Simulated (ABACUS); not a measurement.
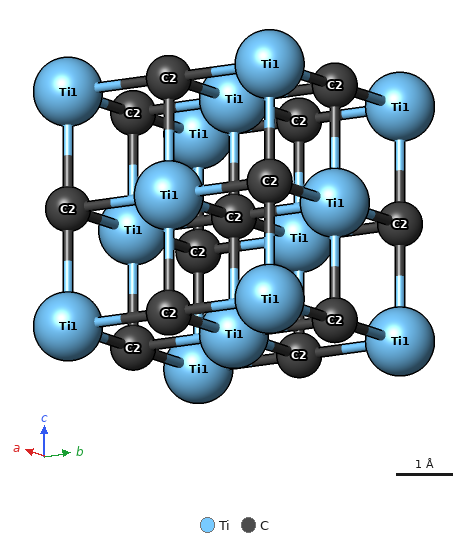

Fig. 1: The input geometry (ball-and-stick view of the cell 4 times as large as that of the calculation, set on its symmetry axes, seen at an oblique angle; atoms are numbered from 1 in the order of the input). Near neighbours in the crystal (not all of them lie inside the picture): Ti has 6 C at 2.17 Å; C has 6 Ti at 2.17 Å.

## Tune calculation of TiC (part 1 of 2)

TiC (Fm-3m, 2 atoms in the cell), computed with Kohn-Sham DFT of a periodic cell, LDA, PseudoDojo NC SR 0.4.1 LDA standard, no spin polarisation (ABACUS 3.10.1).

The structure derives from a Materials Project entry. It belongs to a series of runs on one base structure; here: mixing_gg0: 2.

### The input
```
INPUT_PARAMETERS
suffix              TiC
calculation         scf
basis_type          lcao
pseudo_dir          ./
orbital_dir         ./
symmetry            1
dft_functional      pz
ecutwfc             100
pseudo_rcut         7
nspin               1
nbands              12
ks_solver           genelpa
smearing_method     mp
smearing_sigma      0.00734986
scf_thr             1e-07
scf_nmax            60
mixing_type         broyden
mixing_beta         0.7
cal_force           1
cal_stress          1
out_mul             1
mixing_gg0          2
```

### File STRU
```
ATOMIC_SPECIES
Ti 47.8670 Ti.upf
C 12.0110 C.upf

NUMERICAL_ORBITAL
Ti_confined-atom_7au_4s3p3d1f.orb
C_confined-atom_6au_3s3p2d1f.orb

LATTICE_CONSTANT
1.8897261246

LATTICE_VECTORS
0.0000000000 2.1657188437 2.1657188437
2.1657188437 0.0000000000 2.1657188437
2.1657188437 2.1657188437 0.0000000000

ATOMIC_POSITIONS
Direct

Ti
0.0
1
0.0000000000 0.0000000000 0.0000000000 1 1 1

C
0.0
1
0.5000000000 0.5000000000 0.5000000000 1 1 1
```

### File KPT
```
K_POINTS
0
Gamma
10 10 10 0 0 0
```

Run on 4 threads of Intel Xeon @ 2.50GHz (Skylake/Cascade Lake), 12 GiB of memory available, shared host.

Launch command:
```bash
OMP_NUM_THREADS=1 mpirun -np 4 abacus > log
```

### Output
```
ABACUS v3.10.1

               Atomic-orbital Based Ab-initio Computation at UStc

 ------------------------------------------------------------------------------------

 READING GENERAL INFORMATION
                           global_out_dir = OUT.TiC/
                           global_in_card = INPUT
                               pseudo_dir = ./
                              orbital_dir = ./
                                    DSIZE = 4
                                    GSIZE = 1

 READING UNITCELL INFORMATION
                                    ntype = 2
                  lattice constant (Bohr) = 1.88973
              lattice constant (Angstrom) = 1

 READING ATOM TYPE 1
                               atom label = Ti
                      L=0, number of zeta = 4
                      L=1, number of zeta = 3
                      L=2, number of zeta = 3
                      L=3, number of zeta = 1
             number of atom for this type = 1

 READING ATOM TYPE 2
                               atom label = C
                      L=0, number of zeta = 3
                      L=1, number of zeta = 3
                      L=2, number of zeta = 2
                      L=3, number of zeta = 1
             number of atom for this type = 1

                        TOTAL ATOM NUMBER = 2
DIRECT COORDINATES
    atom                   x                   y                   z     mag                  vx                  vy                  vz
taud_Ti1            0.0000000000        0.0000000000        0.0000000000  0.0000        0.0000000000        0.0000000000        0.0000000000
taud_C1            0.5000000000        0.5000000000        0.5000000000  0.0000        0.0000000000        0.0000000000        0.0000000000

                          Volume (Bohr^3) = 137.099
                             Volume (A^3) = 20.3159

 Lattice vectors: (Cartesian coordinate: in unit of a_0)
                   +0            +2.16572            +2.16572
             +2.16572                  +0            +2.16572
             +2.16572            +2.16572                  +0
 Reciprocal vectors: (Cartesian coordinate: in unit of 2 pi/a_0)
             -0.23087            +0.23087            +0.23087
             +0.23087            -0.23087            +0.23087
             +0.23087            +0.23087            -0.23087
 The esolver type has been set to : ksdft_lcao

                PAO radial cut off (Bohr) = 7

 Read in pseudopotential file is Ti.upf
                     pseudopotential type = NC
          exchange-correlation functional = SLAPWNOGXNOGC
                 nonlocal core correction = 1
                        valence electrons = 12
                                     lmax = 2
                           number of zeta = 4
                     number of projectors = 6
                           L of projector = 0
                           L of projector = 0
                           L of projector = 1
                           L of projector = 1
                           L of projector = 2
                           L of projector = 2
 XC functional updated to : pz
          exchange-correlation functional = PZ
                PAO radial cut off (Bohr) = 7

 Read in pseudopotential file is C.upf
                     pseudopotential type = NC
          exchange-correlation functional = SLAPWNOGXNOGC
                 nonlocal core correction = 1
                        valence electrons = 4
                                     lmax = 1
                           number of zeta = 2
                     number of projectors = 4
                           L of projector = 0
                           L of projector = 0
                           L of projector = 1
                           L of projector = 1
 XC functional updated to : pz
          exchange-correlation functional = PZ
     initial pseudo atomic orbital number = 14

 SETUP THE ELECTRONS NUMBER
            electron number of element Ti = 12
      total electron number of element Ti = 12
             electron number of element C = 4
       total electron number of element C = 4
            AUTOSET number of electrons:  = 16
                           occupied bands = 8
                                   NLOCAL = 64
                                   NBANDS = 12
                                   NBANDS = 12
                                   NLOCAL = 64

%%%%%%%%%%%%%%%%%%%%%%%%%%%%%%%%%%%%%%%%%%%%%%%%%%%%%%%%%%%%%%%%%%%%%%%%%%%%%%%%%%%%%%%%%%%%%%%%%%%%%%%%%%
 Warning: the number of valence electrons in pseudopotential > 4 for Ti: [Ar] 3d2 4s2
 Pseudopotentials with additional electrons can yield (more) accurate outcomes, but may be less efficient.
 If you're confident that your chosen pseudopotential is appropriate, you can safely ignore this warning.
%%%%%%%%%%%%%%%%%%%%%%%%%%%%%%%%%%%%%%%%%%%%%%%%%%%%%%%%%%%%%%%%%%%%%%%%%%%%%%%%%%%%%%%%%%%%%%%%%%%%%%%%%%

 SETUP THE PLANE WAVE BASIS
 energy cutoff for charge/potential (unit:Ry) = 400
            fft grid for charge/potential = [ 40, 40, 40 ]
                        fft grid division = [ 5, 5, 5 ]
        big fft grid for charge/potential = [ 8, 8, 8 ]
                                     nbxx = 128
                                     nrxx = 16000

 SETUP PLANE WAVES FOR CHARGE/POTENTIAL
                    number of plane waves = 18499
                         number of sticks = 925

 PARALLEL PW FOR CHARGE/POTENTIAL
     PROC   COLUMNS(POT)             PW
        1            231           4624
        2            231           4624
        3            231           4625
        4            232           4626
 --------------- sum -------------------
        4            925          18499
                            number of |g| = 227
                                  max |g| = 36.0315
                                  min |g| = 0

----------- Double Check Mixing Parameters Begin ------------
mixing_type: broyden
mixing_beta: 0.7
mixing_gg0: 2
mixing_gg0_min: 0.1
mixing_ndim: 8
----------- Double Check Mixing Parameters End ------------

 LATTICE VECTORS: (CARTESIAN COORDINATE: IN UNIT OF A0)
                   +0            +2.16572            +2.16572
             +2.16572                  +0            +2.16572
             +2.16572            +2.16572                  +0
                       right hand lattice = 1
                                   NORM_A = 3.06279
                                   NORM_B = 3.06279
                                   NORM_C = 3.06279
                           ALPHA (DEGREE) = 60
                           BETA  (DEGREE) = 60
                           GAMMA (DEGREE) = 60

 The lattice vectors have been changed (STRU_SIMPLE.cif)

(for optimal symmetric configuration:)
                             BRAVAIS TYPE = 3
                     BRAVAIS LATTICE NAME = 03. Cubic F (face-centered)
                                    ibrav = 3
                                    IBRAV = 3
                                  BRAVAIS = FACE CENTERED CUBIC
                       LATTICE CONSTANT A = 4.33144
Original cell was already a primitive cell.
                        ROTATION MATRICES = 48
              PURE POINT GROUP OPERATIONS = 48
                   SPACE GROUP OPERATIONS = 48
                              POINT GROUP = O_h
               POINT GROUP IN SPACE GROUP = O_h

 SETUP K-POINTS
                                    nspin = 1
                   Input type of k points = Monkhorst-Pack(Gamma)
                                   nkstot = 1000
                       right hand lattice = 1
(for reciprocal lattice: )
                             BRAVAIS TYPE = 2
                     BRAVAIS LATTICE NAME = 02. Cubic I (body-centered)
                                    ibrav = 2
                       right hand lattice = 1
(for k-lattice: )
                             BRAVAIS TYPE = 2
                     BRAVAIS LATTICE NAME = 02. Cubic I (body-centered)
                                    ibrav = 2
                       right hand lattice = 1
                        ROTATION MATRICES = 48
                               nkstot_ibz = 47
K-POINTS REDUCTION ACCORDING TO SYMMETRY
     IBZ    DIRECT_X    DIRECT_Y    DIRECT_Z  WEIGHT  ibz2bz
       1  0.00000000  0.00000000  0.00000000  0.0010       0
       2  0.10000000  0.10000000  0.10000000  0.0080       1
       3  0.20000000  0.20000000  0.20000000  0.0080       2
       4  0.30000000  0.30000000  0.30000000  0.0080       3
       5  0.40000000  0.40000000  0.40000000  0.0080       4
       6  0.50000000  0.50000000  0.50000000  0.0040       5
       7  0.10000000  0.10000000  0.00000000  0.0060      11
       8  0.20000000  0.20000000  0.10000000  0.0240      12
       9  0.30000000  0.30000000  0.20000000  0.0240      13
      10  0.40000000  0.40000000  0.30000000  0.0240      14
      11  0.50000000  0.50000000  0.40000000  0.0240      15
      12  0.50000000  0.40000000  0.40000000  0.0240      16
      13  0.40000000  0.30000000  0.30000000  0.0240      17
      14  0.30000000  0.20000000  0.20000000  0.0240      18
      15  0.10000000  0.10000000  0.20000000  0.0120      19
      16  0.20000000  0.20000000  0.00000000  0.0060      22
      17  0.30000000  0.30000000  0.10000000  0.0240      23
      18  0.40000000  0.40000000  0.20000000  0.0240      24
      19  0.50000000  0.50000000  0.30000000  0.0240      25
      20 -0.40000000  0.40000000  0.40000000  0.0240      26
      21  0.50000000  0.30000000  0.30000000  0.0240      27
      22  0.40000000  0.20000000  0.20000000  0.0120      28
      23  0.30000000  0.30000000  0.00000000  0.0060      33
      24  0.40000000  0.40000000  0.10000000  0.0240      34
      25  0.50000000  0.50000000  0.20000000  0.0240      35
      26 -0.30000000  0.40000000  0.40000000  0.0240      36
      27 -0.40000000  0.30000000  0.30000000  0.0120      37
      28  0.40000000  0.40000000  0.00000000  0.0060      44
      29  0.50000000  0.50000000  0.10000000  0.0240      45
      30 -0.20000000  0.40000000  0.40000000  0.0120      46
[... 17 further k points ...]

                               nkstot now = 47
[... K-POINTS DIRECT COORDINATES: 47 rows ...]

           k-point number in this process = 47
       minimum distributed K point number = 47
[... stars of the k points ...]

[... K-POINTS CARTESIAN COORDINATES: 47 rows ...]

[... K-POINTS DIRECT COORDINATES: 47 rows ...]

 SETUP PLANE WAVES FOR WAVE FUNCTIONS
     energy cutoff for wavefunc (unit:Ry) = 100
              fft grid for wave functions = [ 40, 40, 40 ]
                    number of plane waves = 3143
                         number of sticks = 283

 PARALLEL PW FOR WAVE FUNCTIONS
     PROC   COLUMNS(POT)             PW
        1             71            787
        2             71            786
        3             71            786
        4             70            784
 --------------- sum -------------------
        4            283           3143

 SET NONLOCAL PSEUDOPOTENTIAL PROJECTORS
 SET NONLOCAL PSEUDOPOTENTIAL PROJECTORS
 max number of nonlocal projetors among all species is 6

 -------------------------------------------
 SELF-CONSISTENT
 -------------------------------------------

 SETUP SEARCHING RADIUS FOR PROGRAM TO SEARCH ADJACENT ATOMS
                  longest orb rcut (Bohr) = 7
   longest nonlocal projector rcut (Bohr) = 1.7
                     search radius (Bohr) = 17.4
              searching radius is (Bohr)) = 17.4
         searching radius unit is (Bohr)) = 1.89
                         PeriodicBoundary = 1
                        Radius(unit:lat0) = 9.21
                                   glayer = [ 5, 5, 5 ]
                             glayer_minus = [ 4, 4, 4 ]

Find the coordinate range of the input atom(unit:lat0).
                                  min_tau = [ -17.3, -17.3, -17.3 ]
                                  max_tau = [ 19.5, 19.5, 19.5 ]
                                BoxNumber = [ 9, 9, 9 ]

 SETUP EXTENDED REAL SPACE GRID FOR GRID INTEGRATION
                          real space grid = [ 40, 40, 40 ]
                 big cell numbers in grid = [ 8, 8, 8 ]
             meshcell numbers in big cell = [ 5, 5, 5 ]
                        extended fft grid = [ 12, 12, 12 ]
                dimension of extened grid = [ 33, 33, 33 ]
                            UnitCellTotal = 125
              Atom number in sub-FFT-grid = 2
    Local orbitals number in sub-FFT-grid = 64
                                ParaV.nnr = 88848
                                 init_chg = atomic

 LCAO ALGORITHM --------------- ION=   1  ELEC=   1--------------------------------

 Density error is 0.16849668858
----------------------------------------------------------
     Energy           Rydberg                 eV
----------------------------------------------------------
 E_KohnSham     -130.5629726459      -1776.4003758027
 E_Harris       -135.1975333081      -1839.4568085343
 E_Fermi        1.0253891609         13.9511352560
----------------------------------------------------------

 LCAO ALGORITHM --------------- ION=   1  ELEC=   2--------------------------------

 Density error is 0.1257284805
----------------------------------------------------------
     Energy           Rydberg                 eV
----------------------------------------------------------
 E_KohnSham     -130.7697512110      -1779.2137425118
 E_Harris       -126.4829072288      -1720.8882379175
 E_Fermi        1.0406836659         14.1592276719
----------------------------------------------------------

 LCAO ALGORITHM --------------- ION=   1  ELEC=   3--------------------------------

 Density error is 0.0204923488377
----------------------------------------------------------
     Energy           Rydberg                 eV
----------------------------------------------------------
 E_KohnSham     -130.8833149156      -1780.7588559810
 E_Harris       -131.2254783190      -1785.4142279145
 E_Fermi        1.0731806293         14.6013715420
----------------------------------------------------------

 LCAO ALGORITHM --------------- ION=   1  ELEC=   4--------------------------------

 Density error is 0.00840127755705
----------------------------------------------------------
     Energy           Rydberg                 eV
----------------------------------------------------------
 E_KohnSham     -130.8836289634      -1780.7631288203
 E_Harris       -130.7928222412      -1779.5276399809
 E_Fermi        1.0656543604         14.4989714006
----------------------------------------------------------

 LCAO ALGORITHM --------------- ION=   1  ELEC=   5--------------------------------

 Density error is 0.00239163362153
----------------------------------------------------------
     Energy           Rydberg                 eV
----------------------------------------------------------
 E_KohnSham     -130.8836292263      -1780.7631323971
 E_Harris       -130.7821317758      -1779.3821887380
 E_Fermi        1.0626534843         14.4581423854
----------------------------------------------------------
```
